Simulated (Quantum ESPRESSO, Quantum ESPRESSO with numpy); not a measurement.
# ZnS: band edges, effective masses and transport, part 5 of 5

Wanted: the gap, valleys, effective masses and constant-relaxation-time transport of ZnS.

Quantum ESPRESSO 7.5; DFT PBEsol, scalar-relativistic, plane waves, GBRV ultrasoft pseudopotentials.

So far, gap on the ground-state mesh (eV): step 2 (a first look on a coarse mesh) 1.95; step 3 (relaxation) 2.10. The relaxed cell has a = 5.351 Å (conventional setting).

## 7. Curvature at the band edges

The curvature is taken from levels at small steps around each extremum, in 13 directions and at two step lengths.

Input file bands.in:

```
 &control
  verbosity = 'high'
    calculation='bands',
    prefix='x',
    outdir='./tmp',
    pseudo_dir='./pseudo',
 /
 &system
  nbnd = 21
    ibrav=0,
    nat=2,
    ntyp=2,
    ecutwfc=45.0,
    ecutrho=270.0,
    occupations='fixed',
 /
 &electrons
  diago_full_acc = .true.
  diago_thr_init = 1.0d-9
    conv_thr=1.0d-12,
    mixing_beta=0.7,
    electron_maxstep=100,
 /
ATOMIC_SPECIES
 S      32.0600  S.upf
 Zn     65.3800  Zn.upf
CELL_PARAMETERS angstrom
     0.000000000    2.675341772    2.675341772
     2.675341772    0.000000000    2.675341772
     2.675341772    2.675341772    0.000000000
ATOMIC_POSITIONS crystal
 S      0.000000000   0.000000000   0.000000000
 Zn     0.250000000   0.250000000   0.250000000
K_POINTS crystal
 106
   0.000000000  0.000000000  0.000000000 1
   0.000000000  0.003406351  0.003406351 1
   0.003406351  0.000000000  0.003406351 1
   0.003406351  0.003406351  0.000000000 1
   0.002408654  0.002408654  0.004817308 1
  -0.002408654  0.002408654  0.000000000 1
   0.002408654  0.004817308  0.002408654 1
  -0.002408654  0.000000000  0.002408654 1
      [... 98 more points cut here ...]
```

The run is started by

```
$ OMP_NUM_THREADS=1 mpirun -n 4 pw.x -nk 4 -in bands.in > bands.out
```

What it wrote:

```text
[banner, memory and clock lines left out]
Program PWSCF v.7.5

     Atomic positions and unit cell read from directory:
     ./tmp/x.save/

     Message from routine setup:
     using ibrav=0 with symmetry is DISCOURAGED, use correct ibrav instead

     G-vector sticks info

     bravais-lattice index     =            0
     lattice parameter (alat)  =       7.1498  a.u.
     unit-cell volume          =     258.4428 (a.u.)^3
     number of atoms/cell      =            2
     number of atomic types    =            2
     number of electrons       =        26.00
     number of Kohn-Sham states=           21
     kinetic-energy cutoff     =      45.0000  Ry
     charge density cutoff     =     270.0000  Ry
     Exchange-correlation= SLA  PW   PSX  PSC
                           (   1   4  10   8   0   0   0)

     celldm(1)=   7.149788  celldm(2)=   0.000000  celldm(3)=   0.000000
     celldm(4)=   0.000000  celldm(5)=   0.000000  celldm(6)=   0.000000

     crystal axes: (cart. coord. in units of alat)
               a(1) = (   0.000000   0.707107   0.707107 )
               a(2) = (   0.707107   0.000000   0.707107 )
               a(3) = (   0.707107   0.707107   0.000000 )

     reciprocal axes: (cart. coord. in units 2 pi/alat)
               b(1) = ( -0.707107  0.707107  0.707107 )
               b(2) = (  0.707107 -0.707107  0.707107 )
               b(3) = (  0.707107  0.707107 -0.707107 )

     PseudoPot. # 1 for S  read from file:
     ./pseudo/S.upf
     Pseudo is Ultrasoft + core correction, Zval =  6.0
     Using radial grid of  907 points,  6 beta functions with:
                l(1) =   0
                l(2) =   0
                l(3) =   1
                l(4) =   1
                l(5) =   2
                l(6) =   2
     Q(r) pseudized with  8 coefficients,  rinner =    1.300   1.300   1.300
                                                       1.300   1.300

     PseudoPot. # 2 for Zn read from file:
     ./pseudo/Zn.upf
     Pseudo is Ultrasoft, Zval = 20.0
     Using radial grid of  943 points,  6 beta functions with:
                l(1) =   0
                l(2) =   0
                l(3) =   1
                l(4) =   1
                l(5) =   2
                l(6) =   2
     Q(r) pseudized with  8 coefficients,  rinner =    1.100   1.100   1.100
                                                       1.100   1.100

     atomic species   valence    mass     pseudopotential
     S                 6.00    32.06000     S ( 1.00)
     Zn               20.00    65.38000     Zn( 1.00)

     24 Sym. Ops. (no inversion) found

   Cartesian axes

     site n.     atom                  positions (alat units)
         1        S      tau(   1) = (   0.0000000   0.0000000   0.0000000  )
         2        Zn     tau(   2) = (   0.3535534   0.3535534   0.3535534  )

   Crystallographic axes

     site n.     atom                  positions (cryst. coord.)
         1        S      tau(   1) = (  0.0000000  0.0000000  0.0000000  )
         2        Zn     tau(   2) = (  0.2500000  0.2500000  0.2500000  )

     number of k points=   106
                       cart. coord. in units 2pi/alat
        k(    1) = (   0.0000000   0.0000000   0.0000000), wk =   0.0188679
        k(    2) = (   0.0048173   0.0000000  -0.0000000), wk =   0.0188679
        k(    3) = (   0.0000000   0.0048173  -0.0000000), wk =   0.0188679
        k(    4) = (  -0.0000000   0.0000000   0.0048173), wk =   0.0188679
        k(    5) = (   0.0034064   0.0034064   0.0000000), wk =   0.0188679
        k(    6) = (   0.0034064  -0.0034064   0.0000000), wk =   0.0188679
        [...]

                       cryst. coord.
        k(    1) = (   0.0000000   0.0000000   0.0000000), wk =   0.0188679
        k(    2) = (  -0.0000000   0.0034064   0.0034064), wk =   0.0188679
        k(    3) = (   0.0034064  -0.0000000   0.0034064), wk =   0.0188679
        k(    4) = (   0.0034064   0.0034064  -0.0000000), wk =   0.0188679
        k(    5) = (   0.0024087   0.0024087   0.0048173), wk =   0.0188679
        k(    6) = (  -0.0024087   0.0024087   0.0000000), wk =   0.0188679
        [...]

     Dense  grid:    19579 G-vectors     FFT dimensions: (  40,  40,  40)

     Smooth grid:    10489 G-vectors     FFT dimensions: (  32,  32,  32)

     Dynamical RAM for                 wfc:       0.42 MB

     Dynamical RAM for     wfc (w. buffer):       0.42 MB

     Dynamical RAM for           str. fact:       0.60 MB

     Dynamical RAM for           local pot:       0.00 MB

     Dynamical RAM for          nlocal pot:       0.72 MB

     Dynamical RAM for                qrad:       2.64 MB

     Dynamical RAM for          rho,v,vnew:       2.36 MB

     Dynamical RAM for           G-vectors:       1.20 MB

     Dynamical RAM for          h,s,v(r/c):       0.08 MB

     Dynamical RAM for          <psi|beta>:       0.01 MB

     Dynamical RAM for                 psi:       0.84 MB

     Dynamical RAM for                hpsi:       0.84 MB

     Dynamical RAM for                spsi:       0.84 MB

     Dynamical RAM for      wfcinit/wfcrot:       0.85 MB

     Dynamical RAM for           addusdens:      14.19 MB

     The potential is recalculated from file :
     ./tmp/x.save/charge-density

     Starting wfcs are   17 randomized atomic wfcs +    4 random wfcs

     Band Structure Calculation
     Davidson diagonalization with overlap

     Computing kpt #:     1  of    27 on this pool

     Computing kpt #:     2  of    27 on this pool

     Computing kpt #:     3  of    27 on this pool

     Computing kpt #:     4  of    27 on this pool

     Computing kpt #:     5  of    27 on this pool

     Computing kpt #:     6  of    27 on this pool

     Computing kpt #:     7  of    27 on this pool

     Computing kpt #:     8  of    27 on this pool

     Computing kpt #:     9  of    27 on this pool

     Computing kpt #:    10  of    27 on this pool

     Computing kpt #:    11  of    27 on this pool

     Computing kpt #:    12  of    27 on this pool

     Computing kpt #:    13  of    27 on this pool

     Computing kpt #:    14  of    27 on this pool

     Computing kpt #:    15  of    27 on this pool

     Computing kpt #:    16  of    27 on this pool

[...]
Computing kpt #:    20  of    27 on this pool

     Computing kpt #:    21  of    27 on this pool

     Computing kpt #:    22  of    27 on this pool

     Computing kpt #:    23  of    27 on this pool

     Computing kpt #:    24  of    27 on this pool

     Computing kpt #:    25  of    27 on this pool

     Computing kpt #:    26  of    27 on this pool

     Computing kpt #:    27  of    27 on this pool

     ethr =  1.00E-09,  avg # of iterations = 38.7

     End of band structure calculation

          k = 0.0000 0.0000 0.0000 (  1363 PWs)   bands (ev):

  -117.5876 -71.9167 -71.9167 -71.9167  -6.2974   0.5776   0.5776   0.5776
     1.1142   1.1142   7.0744   7.0744   7.0744   9.1695  13.3226  13.3226
    13.3226  18.6766  18.6766  18.8880  21.5269

          k = 0.0048 0.0000-0.0000 (  1363 PWs)   bands (ev):

  -117.5876 -71.9167 -71.9167 -71.9167  -6.2973   0.5776   0.5776   0.5776
     1.1141   1.1142   7.0730   7.0740   7.0740   9.1709  13.3219  13.3231
    13.3231  18.6745  18.6767  18.8891  21.5274

          k = 0.0000 0.0048-0.0000 (  1363 PWs)   bands (ev):

  -117.5876 -71.9167 -71.9167 -71.9167  -6.2973   0.5776   0.5776   0.5776
     1.1141   1.1142   7.0730   7.0740   7.0740   9.1709  13.3219  13.3231
    13.3231  18.6745  18.6767  18.8891  21.5274

          k =-0.0000 0.0000 0.0048 (  1363 PWs)   bands (ev):

  -117.5876 -71.9167 -71.9167 -71.9167  -6.2973   0.5776   0.5776   0.5776
     1.1141   1.1142   7.0730   7.0740   7.0740   9.1709  13.3219  13.3231
    13.3231  18.6745  18.6767  18.8891  21.5274

     [... levels at further points cut ...]
          k = 0.0104-0.0104-0.0104 (  1363 PWs)   bands (ev):

  -117.5876 -71.9167 -71.9167 -71.9167  -6.2957   0.5775   0.5779   0.5779
     1.1141   1.1141   7.0502   7.0720   7.0720   9.1897  13.3194  13.3268
    13.3268  18.6629  18.6629  18.9034  21.5079

     XML data file, pseudopotentials, collected wavefunctions
```

Run time: 6.9 s. Hardware: 4 MPI ranks of Arm Neoverse V1, shared host; peak memory 0.08 GiB; 27 s of CPU time.

Numbers from this step:

```yaml
gap: 2.095 eV
least_direct_gap_at_the_extrema: 2.095 eV
```

Principal masses from central differences at 0.008 and 0.03 1/Å; none where several bands meet, where no mass tensor could be fitted or where the gap at the point is too small for a parabola; 0.04 and 0.08 1/Å away from Γ, extrapolated to zero step, since the plane-wave count jumps with k. Band extrema:

```csv
band,point,k1,k2,k3,valleys in the zone,degeneracy,E - E_VBM (eV),direct gap there (eV),m1 (m_e),m2 (m_e),m3 (m_e),DOS mass of one valley (m_e),conductivity mass (m_e),non-parabolicity (1/eV)
conduction,Γ,0,0,0,1,1,2.095,2.095,0.167,0.167,0.167,0.167,0.167,-
valence,Γ,0,0,0,1,3,0,2.095,-,-,-,-,-,-
```

Cartesian directions of the cell. Directional masses, by row:

```csv
band,point,branch from the edge,offset from the edge (eV),m along 100 (m_e),m along 010 (m_e),m along 001 (m_e),m along 110 (m_e),m along 101 (m_e),m along 011 (m_e),m along 111 (m_e)
conduction,Γ,1,0,0.167,0.167,0.167,0.167,0.167,0.167,0.167
valence,Γ,1,0,0.658,0.658,0.658,3.41,3.41,3.41,1.42
valence,Γ,2,0,0.658,0.658,0.658,0.657,0.657,0.657,1.42
valence,Γ,3,0,0.182,0.182,0.182,0.149,0.149,0.149,0.14
```

The band alignment (eV, zero at the valence-band maximum):

```csv
,energy (eV)
conduction Γ,2.10
valence Γ,0.00
valence Γ,0.00
valence Γ,0.00
```

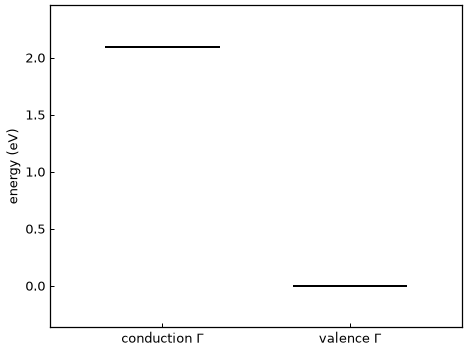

Band alignment.

The refined gap is 2.095 eV, within a few meV of the value on the ground-state mesh. The valence top is threefold here, which spin–orbit coupling would split.

## 8. Transport from the interpolated bands

Boltzmann transport with one relaxation time: doping only moves the chemical potential, and τ drops out of the Seebeck and Hall coefficients.

This step: DFT PBEsol, scalar-relativistic, plane waves, GBRV ultrasoft pseudopotentials (Quantum ESPRESSO with numpy post-processing).

This step gave:

| Item | Value |
| --- | --- |
| hole density-of-states mass at 300 K | 2 m_e, all valleys |
| electron density-of-states mass at 300 K | 0.173 m_e, all valleys; rough where light |
| gap used | 2.095 eV |

Rigid bands, constant relaxation time; rows that the mesh does not resolve are left out; x, y and z agree. Transport, by row, the first 40 of 44 rows:

```csv
T (K),"doping (cm^-3, + holes)",mu - E_VBM (eV),S x (uV/K),sigma/tau x (1/(Ω m s)),kappa_e/tau x (W/(m K s)),S² sigma/tau x (W/(m K² s)),"R_H, B along z (cm³/C)",Lorenz number (1e-8 V²/K²),conductivity mass (m_e),minority/majority carriers,mean S with tau ~ 1/DOS (uV/K)
300,-1.00e21,3.213,-24.6,5.88e19,4.76e14,3.55e10,-0.0054,2.7,0.48,7.50e-56,43.4
300,-3.00e20,2.77,-15.1,2.60e19,1.89e14,5.91e9,-0.0203,2.43,0.325,6.90e-48,-0.1
300,-1.00e20,2.474,-27.5,1.13e19,8.14e13,8.56e9,-0.0622,2.4,0.249,2.00e-42,-13.3
300,-3.00e19,2.28,-55.1,4.10e18,2.81e13,1.24e10,-0.207,2.29,0.206,1.20e-38,-28.4
300,-1.00e18,2.085,-270.1,1.56e17,8.76e11,1.14e10,-6.24,1.87,0.181,6.80e-34,-222.9
300,-1.00e17,2.021,-464.7,1.57e16,8.62e10,3.38e9,-62.5,1.83,0.18,8.00e-32,-413.8
300,1.00e17,0.1697,799.6,3.84e15,2.14e10,2.46e9,66,1.86,0.734,8.10e-32,742.5
300,1.00e18,0.11,601.3,3.84e16,2.14e11,1.39e10,6.6,1.86,0.734,8.10e-34,544.4
300,3.00e18,0.0814,506.8,1.15e17,6.43e11,2.96e10,2.2,1.86,0.733,8.90e-35,450.3
300,1.00e19,0.0495,403.8,3.85e17,2.15e12,6.28e10,0.656,1.86,0.732,7.80e-36,348.5
300,3.00e19,0.0188,311,1.16e18,6.46e12,1.12e11,0.216,1.86,0.729,7.90e-37,259.3
300,1.00e20,-0.0198,212.7,3.91e18,2.19e13,1.77e11,0.0627,1.86,0.72,5.40e-38,171.3
300,3.00e20,-0.0681,129,1.19e19,7.00e13,1.98e11,0.0198,1.96,0.711,2.70e-39,101.1
300,1.00e21,-0.1638,61.5,3.81e19,2.60e14,1.44e11,0.00566,2.28,0.74,2.00e-41,39.2
600,-3.00e20,2.764,-31.5,2.57e19,3.71e14,2.56e10,-0.0204,2.4,0.329,4.40e-24,-3.7
600,-1.00e20,2.465,-55.3,1.11e19,1.54e14,3.40e10,-0.0625,2.31,0.254,4.30e-21,-22.6
600,-3.00e19,2.266,-105.4,3.94e18,4.98e13,4.38e10,-0.209,2.11,0.214,6.70e-19,-61.2
600,-1.00e19,2.157,-175.8,1.41e18,1.65e13,4.35e10,-0.627,1.95,0.2,1.70e-17,-126.4
600,-3.00e18,2.074,-269,4.34e17,4.86e12,3.14e10,-2.09,1.86,0.195,2.80e-16,-216.9
600,-1.00e18,2.011,-360.5,1.46e17,1.61e12,1.90e10,-6.27,1.83,0.193,2.80e-15,-307.1
600,-1.00e17,1.889,-557.4,1.46e16,1.60e11,4.55e9,-62.7,1.82,0.192,3.00e-13,-503.4
600,1.00e17,0.3976,883.2,3.86e15,4.09e10,3.01e9,59.9,1.77,0.729,3.00e-13,838.2
600,1.00e18,0.2785,684.8,3.86e16,4.09e11,1.81e10,5.99,1.77,0.729,3.00e-15,639.8
600,3.00e18,0.2215,590.2,1.16e17,1.23e12,4.04e10,1.99,1.77,0.729,3.30e-16,545.3
600,1.00e19,0.1587,486.6,3.86e17,4.10e12,9.15e10,0.598,1.77,0.729,2.90e-17,442
600,3.00e19,0.1004,392.4,1.16e18,1.24e13,1.79e11,0.199,1.78,0.729,3.20e-18,348.5
600,1.00e20,0.0329,290.4,3.86e18,4.17e13,3.26e11,0.0591,1.8,0.729,2.60e-19,248.6
600,3.00e20,-0.0388,200.6,1.16e19,1.30e14,4.65e11,0.0193,1.87,0.732,2.10e-20,162.5
600,1.00e21,-0.1508,115.1,3.74e19,4.67e14,4.95e11,0.00556,2.08,0.753,7.40e-22,81.5
900,-3.00e20,2.752,-49.1,2.54e19,5.60e14,6.11e10,-0.0205,2.45,0.334,5.40e-16,-6.4
900,-1.00e20,2.45,-82,1.08e19,2.15e14,7.27e10,-0.0629,2.21,0.261,7.90e-14,-36.1
900,-3.00e19,2.241,-146.5,3.76e18,6.78e13,8.07e10,-0.211,2,0.225,3.90e-12,-93.1
900,-1.00e19,2.114,-225.7,1.33e18,2.25e13,6.76e10,-0.632,1.89,0.212,6.00e-11,-169.1
900,-3.00e18,2.005,-323.2,4.07e17,6.72e12,4.25e10,-2.11,1.84,0.208,8.20e-10,-265.3
900,-1.00e18,1.915,-416.1,1.36e17,2.24e12,2.36e10,-6.32,1.82,0.206,7.90e-9,-357.7
900,-1.00e17,1.734,-613.6,1.37e16,2.23e11,5.15e9,-63.2,1.81,0.206,8.10e-7,-555.1
900,1.00e17,0.6463,933.9,3.78e15,6.10e10,3.29e9,57.3,1.8,0.746,8.10e-7,887.7
900,1.00e18,0.4676,735.5,3.78e16,6.10e11,2.04e10,5.73,1.79,0.746,8.10e-9,689.6
900,3.00e18,0.3823,640.8,1.13e17,1.83e12,4.65e10,1.91,1.79,0.746,9.00e-10,595
900,1.00e19,0.2885,537.2,3.78e17,6.10e12,1.09e11,0.573,1.8,0.746,8.00e-11,491.4
```

Mean of the diagonal. The Seebeck coefficient by p-type doping:

```csv
p-type doping (cm^-3),300 K (μV/K),600 K (μV/K),900 K (μV/K)
1.0e17,800,883,934
1.0e18,601,685,736
3.0e18,507,590,641
1.0e19,404,487,537
3.0e19,311,392,443
1.0e20,213,290,340
3.0e20,129,201,249
1.0e21,61.5,115,156
```

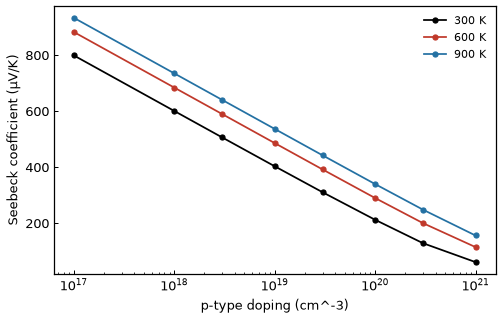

Seebeck coefficient against p-type doping.

Density of states against energy, zero at the valence-band maximum; read off at these points:

```csv
energy (eV),density of states (states/eV/cell)
-1.500,1.78
-1.250,1.66
-1.000,1.58
-0.960,1.80
-0.750,1.03
-0.500,0.731
-0.250,0.442
0.000,0.022
0.250,0
0.500,0
0.750,0
1.000,0
1.250,0
1.500,0
1.750,0
2.000,0
2.250,0.008
2.500,0.018
2.750,0.032
3.000,0.046
3.250,0.203
3.500,0.62
3.560,0.724
```

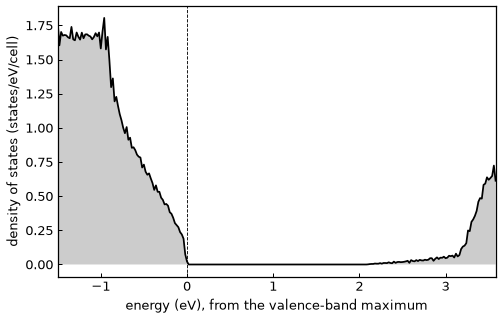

Density of states against energy.

Settings: bands on 18×18×18 points, 1247 star functions (5 a point), sums on 108×108×108; no shift of the gap.

The thermal density-of-states mass of electrons, 0.17 mₑ, agrees with 0.17 mₑ from the curvature and the valley count.

## 9. Summary of results

| Quantity | Value |
| --- | --- |
| gap | 2.095 eV, direct |
| valence-band maximum | Γ |
| conduction-band minimum | Γ |
| electron masses (mₑ) | 0.167, 0.167, 0.167 |
| hole masses along [100], from the top branch down (mₑ) | 0.658, 0.658, 0.182 |
| hole masses along [111], from the top branch down (mₑ) | 1.42, 1.42, 0.14 |
| Seebeck coefficient at 300 K, p-type 1e19 cm⁻³ (x, y, z) | 404, 404, 404 µV/K |

What this shows: ZnS has a direct gap of 2.10 eV at this level, from Γ to Γ, with conductivity masses of 0.17 mₑ (from the curvature) for electrons and 0.73 mₑ (thermal average) for holes. The conduction valley is nearly isotropic. The valence top is 3-fold degenerate, so holes have several branches whose masses depend on direction. At 1e20 cm⁻³ and 300 K the power factor over τ is larger for holes, by a factor of 21; equal relaxation times are assumed, which favours heavy bands. In a two-band k·p picture mₑ/m* = 1 + E_P/E_g, which gives a Kane energy of 10 eV: the mass scales with the gap, so a level that opens the gap makes the electrons heavier. Between 1e17 and 1e18 cm⁻³ the Seebeck coefficient of holes falls by 198 µV/K, the (k/e) ln 10 = 198 µV/K a decade of a non-degenerate gas. Semilocal functionals usually give gaps that are too small, and light masses that are too light along with them. Without spin–orbit coupling the valence top is threefold; the coupling would split off one band and change the heavy-hole masses.

Computed beside measured:

```
                  quantity  measured  PBEsol GBRV ultrasoft, Quantum ESPRESSO
    lattice constant a (Å)     5.411                           5.351 (-1.1 %)
band gap (direct gap) (eV)      3.85                          2.10 (-1.75 eV)
```

Measured values from pmc:11595366 (2024) and arxiv:0911.5022 (2009).

**Verdict.** The lattice constant a is off by -1.1 %: fair agreement. The band gap is off by -1.75 eV: a clear miss. Local and semilocal functionals usually give gaps below the measured ones. Zero-point and thermal motion shift the measured gap. The grades are ours: good and fair within 0.7 and 1.5 % for the lattice constant a. For lattice constants the calculation has a static lattice, without zero-point motion or thermal expansion.

[Launcher and loader lines and one remark on files are left out of these logs.]

[Logs are printed without paths, hosts, clocks, repeated set-up lines and the standing remarks that a program may print on its own settings, such as how far it seeks lower states.]

[Hosts, paths, dates, database ids (printed as entryN), source tags and the programs' standing remarks are cut or masked in the printed files.]
